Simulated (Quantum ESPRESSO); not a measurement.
# Band extrema and thermoelectric coefficients of Ca2Pb

Aim: where do the bands of Ca2Pb have their extrema, how heavy are electrons and holes, and what Seebeck coefficient follows?

Calculated with Quantum ESPRESSO 7.5; DFT PBEsol, scalar-relativistic, plane waves, PseudoDojo stringent norm-conserving pseudopotentials.

## 1. Set-up

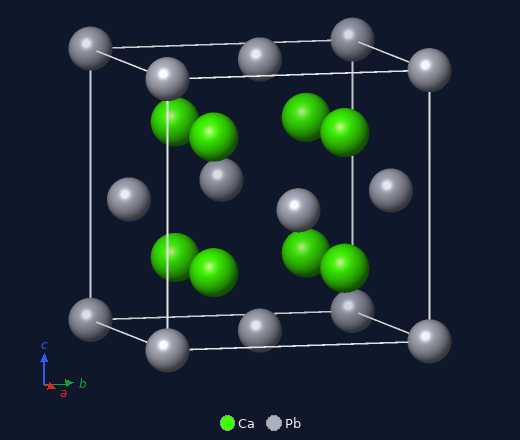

The cell as given, slightly off an axis (calcium green, lead light grey). This picture shows the conventional cell, with its axes. Some periodic images of atoms are drawn too.

## 2. A first look on a coarse mesh

A cheap first run: it tells metal from semiconductor and sets the mesh and the occupations of what follows.

Contents of probe.in:

```
&CONTROL
  calculation = 'scf'
  prefix      = 'x'
  outdir      = './tmp'
  pseudo_dir  = './pseudo'
  tprnfor     = .true.
  tstress     = .true.
  verbosity   = 'high'
/
&SYSTEM
  ibrav       = 0
  nat         = 3
  ntyp        = 2
  ecutwfc     = 88.0
  occupations = 'smearing'
  smearing    = 'gaussian'
  degauss     = 0.01
/
&ELECTRONS
  conv_thr         = 1.0d-07
  mixing_beta      = 0.7
  electron_maxstep = 100
/
ATOMIC_SPECIES
 Ca     40.0780  Ca.upf
 Pb    207.2000  Pb.upf
CELL_PARAMETERS angstrom
     0.000000000    3.801573000    3.801573000
     3.801573000    0.000000000    3.801573000
     3.801573000    3.801573000    0.000000000
ATOMIC_POSITIONS crystal
 Ca     0.750000000   0.750000000   0.750000000
 Ca     0.250000000   0.250000000   0.250000000
 Pb     0.000000000   0.000000000   0.000000000
K_POINTS automatic
 4 4 4 0 0 0
```

Command:

```
$ OMP_NUM_THREADS=1 mpirun -n 4 pw.x -nk 4 -in probe.in > probe.out
```

The program printed:

```text
Program PWSCF v.7.5

     This program is part of the open-source Quantum ESPRESSO suite
     for quantum simulation of materials; please cite
         "P. Giannozzi et al., J. Phys.:Condens. Matter 21 395502 (2009);
         "P. Giannozzi et al., J. Phys.:Condens. Matter 29 465901 (2017);
         "P. Giannozzi et al., J. Chem. Phys. 152 154105 (2020);
     in publications or presentations arising from this work. More details at

     Message from routine setup:
     using ibrav=0 with symmetry is DISCOURAGED, use correct ibrav instead

     G-vector sticks info
     --------------------
     sticks:   dense  smooth     PW     G-vecs:    dense   smooth      PW
     Sum        2515    2515    685                82723    82723   12039

     Using Slab Decomposition

     bravais-lattice index     =            0
     lattice parameter (alat)  =      10.1596  a.u.
     unit-cell volume          =     741.5093 (a.u.)^3
     number of atoms/cell      =            3
     number of atomic types    =            2
     number of electrons       =        42.00
     number of Kohn-Sham states=           25
     kinetic-energy cutoff     =      88.0000  Ry
     charge density cutoff     =     352.0000  Ry
     scf convergence threshold =      1.0E-07
     mixing beta               =       0.7000
     number of iterations used =            8  plain     mixing
     Exchange-correlation= PBESOL
                           (   1   4  10   8   0   0   0)

     celldm(1)=  10.159614  celldm(2)=   0.000000  celldm(3)=   0.000000
     celldm(4)=   0.000000  celldm(5)=   0.000000  celldm(6)=   0.000000

     crystal axes: (cart. coord. in units of alat)
               a(1) = (   0.000000   0.707107   0.707107 )
               a(2) = (   0.707107   0.000000   0.707107 )
               a(3) = (   0.707107   0.707107   0.000000 )

     reciprocal axes: (cart. coord. in units 2 pi/alat)
               b(1) = ( -0.707107  0.707107  0.707107 )
               b(2) = (  0.707107 -0.707107  0.707107 )
               b(3) = (  0.707107  0.707107 -0.707107 )

     PseudoPot. # 1 for Ca read from file:
     ./pseudo/Ca.upf
     Pseudo is Norm-conserving + core correction, Zval = 10.0
     Using radial grid of 1746 points,  6 beta functions with:
                l(1) =   0
                l(2) =   0
                l(3) =   1
                l(4) =   1
                l(5) =   2
                l(6) =   2

     PseudoPot. # 2 for Pb read from file:
     ./pseudo/Pb.upf
     Pseudo is Norm-conserving + core correction, Zval = 22.0
     Using radial grid of 1678 points,  6 beta functions with:
                l(1) =   0
                l(2) =   0
                l(3) =   1
                l(4) =   1
                l(5) =   2
                l(6) =   2

     atomic species   valence    mass     pseudopotential
     Ca               10.00    40.07800     Ca( 1.00)
     Pb               22.00   207.20000     Pb( 1.00)

     48 Sym. Ops., with inversion, found

                                    s                        frac. trans.

      isym =  1     identity

 cryst.   s( 1) = (     1          0          0      )
                  (     0          1          0      )
                  (     0          0          1      )

 cart.    s( 1) = (  1.0000000 -0.0000000  0.0000000 )
                  ( -0.0000000  1.0000000  0.0000000 )
                  ( -0.0000000  0.0000000  1.0000000 )

      isym =  2     180 deg rotation - cart. axis [0,0,1]

 cryst.   s( 2) = (     0          1         -1      )
                  (     1          0         -1      )
                  (     0          0         -1      )

 cart.    s( 2) = ( -1.0000000  0.0000000  0.0000000 )
                  (  0.0000000 -1.0000000  0.0000000 )
                  (  0.0000000 -0.0000000  1.0000000 )

      isym =  3     180 deg rotation - cart. axis [0,1,0]

 cryst.   s( 3) = (     0         -1          1      )
                  (     0         -1          0      )
                  (     1         -1          0      )

 cart.    s( 3) = ( -1.0000000 -0.0000000 -0.0000000 )
                  (  0.0000000  1.0000000 -0.0000000 )
                  (  0.0000000  0.0000000 -1.0000000 )

      isym =  4     180 deg rotation - cart. axis [1,0,0]

 cryst.   s( 4) = (    -1          0          0      )
                  (    -1          0          1      )
                  (    -1          1          0      )

 cart.    s( 4) = (  1.0000000  0.0000000 -0.0000000 )
                  ( -0.0000000 -1.0000000 -0.0000000 )
                  ( -0.0000000 -0.0000000 -1.0000000 )

      isym =  5     180 deg rotation - cart. axis [1,1,0]

 cryst.   s( 5) = (    -1          0          1      )
[...]
cart.    s( 5) = ( -0.0000000  1.0000000 -0.0000000 )
[...]
isym =  6     180 deg rotation - cart. axis [1,-1,0]

 cryst.   s( 6) = (     0         -1          0      )
[...]
cart.    s( 6) = (  0.0000000 -1.0000000 -0.0000000 )
[...]
isym =  7      90 deg rotation - cart. axis [0,0,-1]

 cryst.   s( 7) = (     0          1          0      )
[...]
cart.    s( 7) = (  0.0000000  1.0000000  0.0000000 )
[...]
isym =  8      90 deg rotation - cart. axis [0,0,1]

 cryst.   s( 8) = (     1          0         -1      )
[...]
cart.    s( 8) = ( -0.0000000 -1.0000000  0.0000000 )
[...]
isym =  9     180 deg rotation - cart. axis [1,0,1]

 cryst.   s( 9) = (    -1          1          0      )
[...]
cart.    s( 9) = (  0.0000000  0.0000000  1.0000000 )
[...]
isym = 10     180 deg rotation - cart. axis [-1,0,1]

 cryst.   s(10) = (     0          0         -1      )
[...]
cart.    s(10) = ( -0.0000000  0.0000000 -1.0000000 )
[...]
isym = 11      90 deg rotation - cart. axis [0,1,0]

 cryst.   s(11) = (     0          0          1      )
[...]
cart.    s(11) = ( -0.0000000 -0.0000000  1.0000000 )
[...]
isym = 12      90 deg rotation - cart. axis [0,-1,0]

 cryst.   s(12) = (     1         -1          0      )
[...]
cart.    s(12) = (  0.0000000 -0.0000000 -1.0000000 )
[...]
isym = 13     180 deg rotation - cart. axis [0,1,1]

 cryst.   s(13) = (     1          0          0      )
[...]
cart.    s(13) = ( -1.0000000  0.0000000 -0.0000000 )
[...]
-8.6740  -1.2150   6.3418   6.3418   6.3418   7.4418   8.4267   8.4267
    11.0700

     occupation numbers
     1.0000   1.0000   1.0000   1.0000   1.0000   1.0000   1.0000   1.0000
     1.0000   1.0000   1.0000   1.0000   1.0000   1.0000   1.0000   1.0000
     1.0000   1.0000   1.0000   1.0000   1.0000   0.0000   0.0000   0.0000
     0.0000

          k = 0.1768 0.1768-0.1768 ( 10339 PWs)   bands (ev):

  -131.6835 -73.2979 -73.2979 -73.2979 -34.3461 -34.3315 -15.4503 -15.4502
   -15.4502 -15.3945 -15.3912 -15.3912  -8.7116  -8.7071  -8.7071  -8.6732
    -8.6732  -1.0112   5.1523   6.4479   6.4479   8.5441   8.5442   8.9097
     9.9815

     occupation numbers
     1.0000   1.0000   1.0000   1.0000   1.0000   1.0000   1.0000   1.0000
     1.0000   1.0000   1.0000   1.0000   1.0000   1.0000   1.0000   1.0000
     1.0000   1.0000   1.0000   1.0000   1.0000   0.0000   0.0000   0.0000
     0.0000

          k =-0.3536-0.3536 0.3536 ( 10332 PWs)   bands (ev):

  -131.6835 -73.2979 -73.2979 -73.2979 -34.3388 -34.3387 -15.4271 -15.4219
   -15.4219 -15.4217 -15.4201 -15.4201  -8.7171  -8.7079  -8.7079  -8.6724
    -8.6724  -0.7842   4.5437   6.5479   6.5479   8.6674   8.8320   8.8321
     9.2917

     occupation numbers
     1.0000   1.0000   1.0000   1.0000   1.0000   1.0000   1.0000   1.0000
[...]
0.0000

          k = 0.3536 0.0000 0.0000 ( 10301 PWs)   bands (ev):

[...]
9.7587

     occupation numbers
[...]
0.0000

          k =-0.1768-0.5303 0.5303 ( 10337 PWs)   bands (ev):

[...]
9.7390

     occupation numbers
[...]
0.0000

          k = 0.0000-0.3536 0.3536 ( 10325 PWs)   bands (ev):

[...]
9.4970

     occupation numbers
[...]
0.0000

          k =-0.7071 0.0000 0.0000 ( 10326 PWs)   bands (ev):

[...]
9.9931

     occupation numbers
[...]
1.0000   1.0000   1.0000   1.0000   1.0000   1.0000   1.0000   1.0000
     1.0000   1.0000   1.0000   1.0000   1.0000   0.0016   0.0000   0.0000
     0.0000

          k =-0.7071 0.3536 0.0000 ( 10332 PWs)   bands (ev):

  -131.6835 -73.2979 -73.2979 -73.2979 -34.3387 -34.3387 -15.4822 -15.4772
   -15.4215 -15.4215 -15.3674 -15.3644  -8.7145  -8.7145  -8.7088  -8.6728
    -8.6710  -0.6468   5.2503   5.2503   6.1397   7.8172   8.9254   8.9254
     9.6232

     occupation numbers
     1.0000   1.0000   1.0000   1.0000   1.0000   1.0000   1.0000   1.0000
     1.0000   1.0000   1.0000   1.0000   1.0000   1.0000   1.0000   1.0000
     1.0000   1.0000   1.0000   1.0000   1.0000   0.0000   0.0000   0.0000
     0.0000

     the Fermi energy is     6.8853 ev

!    total energy              =    -573.85406791 Ry
     estimated scf accuracy    <       0.00000008 Ry
     smearing contrib. (-TS)   =      -0.00000746 Ry
     internal energy E=F+TS    =    -573.85406046 Ry

     The total energy is F=E-TS. E is the sum of the following terms:
     one-electron contribution =    -384.85346309 Ry
     hartree contribution      =     189.98566546 Ry
     xc contribution           =     -96.43236372 Ry
     ewald contribution        =    -282.55389911 Ry

     convergence has been achieved in   6 iterations

     Forces acting on atoms (cartesian axes, Ry/au):

     atom    1 type  1   force =    -0.00000000    0.00000000   -0.00000000
     atom    2 type  1   force =     0.00000000   -0.00000000    0.00000000
     atom    3 type  2   force =     0.00000000    0.00000000   -0.00000000
     The non-local contrib.  to forces
     atom    1 type  1   force =     0.00000000    0.00000000   -0.00000000
     atom    2 type  1   force =     0.00000000   -0.00000000    0.00000000
     atom    3 type  2   force =     0.00000000    0.00000000   -0.00000000
     The ionic contribution  to forces
     atom    1 type  1   force =     0.00000000    0.00000000    0.00000000
     atom    2 type  1   force =     0.00000000   -0.00000000    0.00000000
     atom    3 type  2   force =     0.00000000    0.00000000    0.00000000
     The local contribution  to forces
     atom    1 type  1   force =    -0.00000000   -0.00000000   -0.00000000
     atom    2 type  1   force =    -0.00000000   -0.00000000   -0.00000000
     atom    3 type  2   force =    -0.00000000    0.00000000    0.00000000
     The core correction contribution to forces
     atom    1 type  1   force =    -0.00000000   -0.00000000   -0.00000000
     atom    2 type  1   force =    -0.00000000    0.00000000   -0.00000000
     atom    3 type  2   force =    -0.00000000    0.00000000   -0.00000000
     The Hubbard contrib.    to forces
     atom    1 type  1   force =     0.00000000    0.00000000    0.00000000
     atom    2 type  1   force =     0.00000000    0.00000000    0.00000000
     atom    3 type  2   force =     0.00000000    0.00000000    0.00000000
     The SCF correction term to forces
     atom    1 type  1   force =    -0.00000000   -0.00000000   -0.00000000
     atom    2 type  1   force =     0.00000000    0.00000000    0.00000000
     atom    3 type  2   force =     0.00000000    0.00000000    0.00000000

     Total force =     0.000000     Total SCF correction =     0.000000

     Computing stress (Cartesian axis) and pressure

          total   stress  (Ry/bohr**3)                   (kbar)     P=       -9.21
  -0.00006260  -0.00000000  -0.00000000           -9.21       -0.00       -0.00
   0.00000000  -0.00006260  -0.00000000            0.00       -9.21       -0.00
  -0.00000000  -0.00000000  -0.00006260           -0.00       -0.00       -9.21

     kinetic stress (kbar)  22570.89     -0.00     -0.00
                               -0.00  22570.89     -0.00
                               -0.00     -0.00  22570.89

     local   stress (kbar) -22054.75     -0.00      0.00
                               -0.00 -22054.75     -0.00
                                0.00     -0.00 -22054.75

     nonloc. stress (kbar)  10243.53     -0.00     -0.00
                               -0.00  10243.53     -0.00
                               -0.00     -0.00  10243.53

     hartree stress (kbar)  12563.50      0.00     -0.00
                                0.00  12563.50      0.00
                               -0.00      0.00  12563.50

     exc-cor stress (kbar)   4285.09     -0.00      0.00
                               -0.00   4285.09      0.00
                                0.00      0.00   4285.09

     corecor stress (kbar)  -8932.55     -0.00      0.00
                               -0.00  -8932.55      0.00
                                0.00      0.00  -8932.55

     ewald   stress (kbar) -18684.91      0.00      0.00
                                0.00 -18684.91      0.00
                                0.00      0.00 -18684.91

     hubbard stress (kbar)      0.00      0.00      0.00
                                0.00      0.00      0.00
                                0.00      0.00      0.00

     DFT-D   stress (kbar)      0.00      0.00      0.00
[...]
XDM     stress (kbar)      0.00      0.00      0.00
[...]
dft-nl  stress (kbar)      0.00      0.00      0.00
                                0.00      0.00      0.00
                                0.00      0.00      0.00

     TS-vdW  stress (kbar)      0.00      0.00      0.00
                                0.00      0.00      0.00
                                0.00      0.00      0.00

     MDB     stress (kbar)      0.00      0.00      0.00
                                0.00      0.00      0.00
                                0.00      0.00      0.00

     3D-RISM stress (kbar)      0.00      0.00      0.00
                                0.00      0.00      0.00
                                0.00      0.00      0.00

     Writing all to output data dir ./tmp/x.save/ :
     XML data file, charge density, pseudopotentials, collected wavefunctions

   JOB DONE.
```

Elapsed: 7.1 s, on 4 MPI ranks of Arm Neoverse V2, shared host; peak memory 0.14 GiB; 28 s of CPU time.

A gap read on the k-mesh alone can miss the band edges.

This step gave:

| Property | Result |
| --- | --- |
| free energy | -7807.6823 eV |
| energy per atom | -2602.5608 eV |
| volume per atom | 36.63 Å³ |
| pressure | -0.9210 GPa |
| gap on the ground-state mesh | 0.6214 eV |

The cell starts near rest (-0.9 GPa), and the mesh shows a gap of 0.62 eV.

(Part 1 of 7 ends here.)

[Launcher and loader lines and one remark on files are left out of these logs.]

[Logs are printed without paths, hosts, clocks, repeated set-up lines and the standing remarks that a program may print on its own settings, such as how far it seeks lower states.]

[Hosts, paths, dates, database ids (printed as entryN), source tags and the programs' standing remarks are cut or masked in the printed files.]
